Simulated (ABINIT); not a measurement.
# Electron bands of BP

BP, hexagonal, space group P6₃mc (No. 186); a = 3.188 Å and c = 5.290 Å. These bands were taken from an LDA calculation by ABINIT (a plane-wave cutoff of 925 eV). Dots are the computed points. Zero is the top of the valence band.

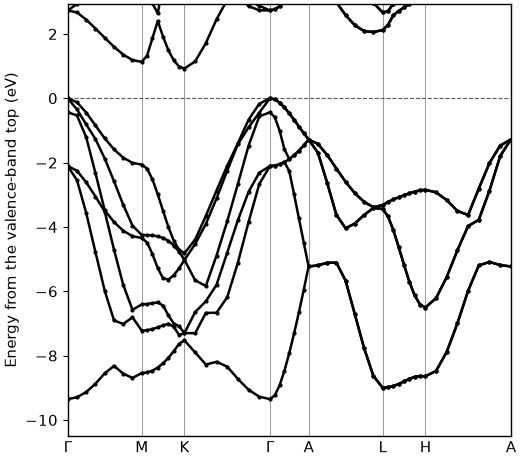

On the lines shown, the highest filled state is at Γ, the lowest empty one at K. The gap between them is 0.92 eV and indirect; the smallest vertical gap is 2.73 eV, at Γ. The uppermost set of filled bands, six in number, spans 9.4 eV on these lines. Gaps from LDA tend to fall short of measured ones, often by a third or more. BP normally takes another structure (F4̄3m).

Wall times in the study that this comes from, which may hold more runs than are used here (ABINIT, LDA, BP, 4 atoms, cutoff 34 Ha), all on 1 thread of Arm Neoverse N1, shared host:

| run | k-mesh | wall time |
| --- | --- | --- |
| SCF | 6×6×4 | 30 s |
| bands | – | 62 s |

Each time is that of one step. Some steps read the files of earlier runs, which need not all be listed here.
